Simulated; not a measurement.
# Sr on the Sc site in Sr₂ScSbO₆: how the atoms around it move

Sr on the Sc site in Sr₂ScSbO₆, a crystal with space group P2₁/c: neutral, in a supercell of 40 atoms whose total spin moment was set to 1 μB. The atoms were relaxed with PBEsol.

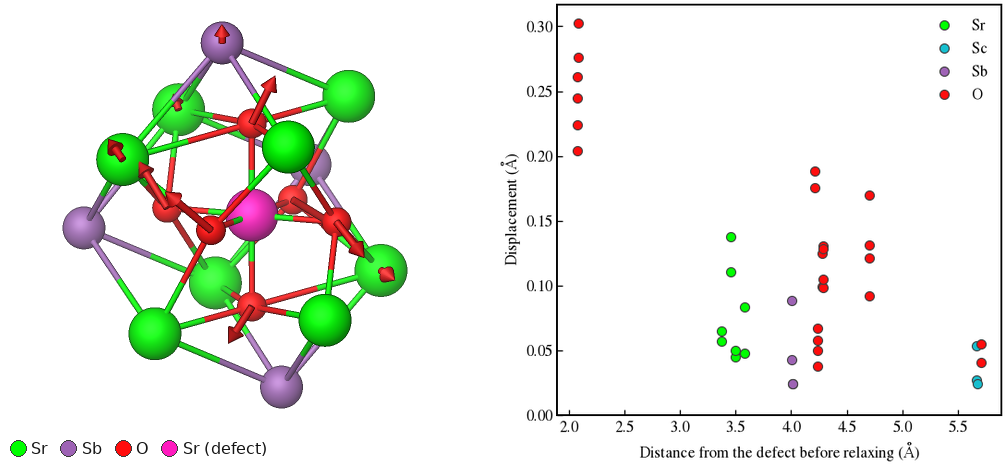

Left: the surroundings of the defect before relaxing, with arrows 5 times as long as the displacements. Right: how far each other atom moves.

The nearest neighbours of the Sr atom are six O. Their distance from it grows from 2.08 to 2.27 Å on average. The largest displacement of another atom is 0.30 Å; beyond 4.0 Å, half the shortest distance between a defect and its periodic image, no atom moves by more than 0.19 Å.

Run time: 29 s on 8 threads of AMD EPYC 7B13 (Zen 3), shared host (relaxation of atoms, PBEsol, spin-polarised, Sr9Sc3Sb4O24, 40 atoms, k-mesh 1×1×1, cutoff 420 eV).
